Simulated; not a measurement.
The electronic bands computed for In2O3, space group R-3c.

Method: DFT PBEsol, scalar-relativistic, plane waves, PAW; PAW set soft_1. Settings: cutoff 600 eV, 6×6×6 k-mesh, Gaussian occupations, smearing width 0.01 eV, band mesh 12×12×12, PAW set soft 1. Semilocal functionals usually give gaps that are too small, and light masses that are too light along with them. Spin–orbit coupling is left out, which can shift and split bands of the heavier elements.

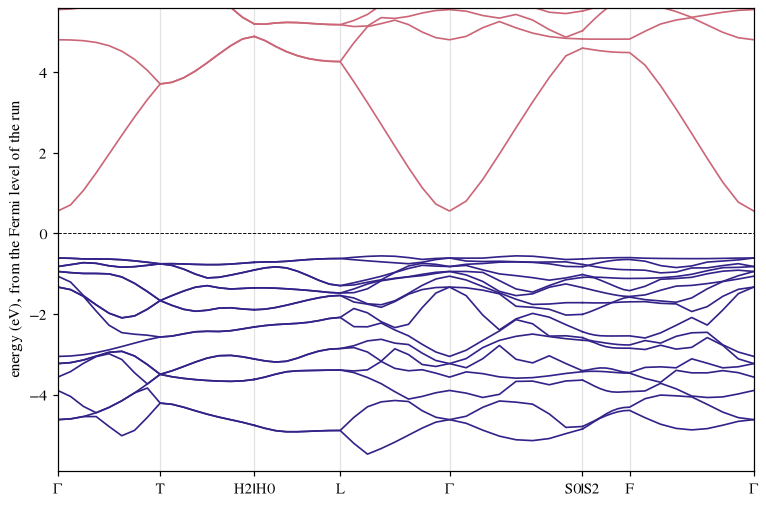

Electronic bands along the path; lines of filled and empty bands in two colours.

**Question.** What does this show?

On this path the gap is indirect, 1.11 eV, with the valence top between Γ and S0 and the conduction bottom at Γ. The least direct gap is 1.17 eV. The 88 valence electrons fill 44 bands exactly, which allows a gap.

Measured cost of this study's runs, whether or not they are used above (In2O3, 10 atoms, k-mesh 6×6×6, cutoff 600 eV), all on 4 threads of Arm Neoverse V2, shared host:

| run | level | dense mesh | runs | wall time |
| --- | --- | --- | --- | --- |
| SCF | PBEsol | – | 1 | 4.9 s |
| cell relaxation | PBEsol | – | 2 | 13 to 24 s each |
| SCF, dense-mesh levels and bands, from a saved state | PBEsol | 12×12×12 | 1 | 26 s |
| SCF and states at listed k-points, from a saved state | PBEsol | – | 3 | 7.4 to 20 s each |
| relaxation of atoms and states at listed k-points | PBEsol | – | 6 | 18 to 39 s each |
| DFPT phonons | PBEsol | – | 1 | 6.1 min |
| SCF | r2SCAN | – | 1 | 9.8 s |
| SCF, dense-mesh levels and bands, from a saved state | r2SCAN | 12×12×12 | 1 | 35 s |
| SCF and states at listed k-points, from a saved state | r2SCAN | – | 3 | 11 to 28 s each |

Each time is that of one step. Some steps read the files of earlier runs, which need not all be listed here.

[Hosts, paths, dates, database ids (printed as entryN), source tags and the programs' standing remarks are cut or masked in the printed files.]
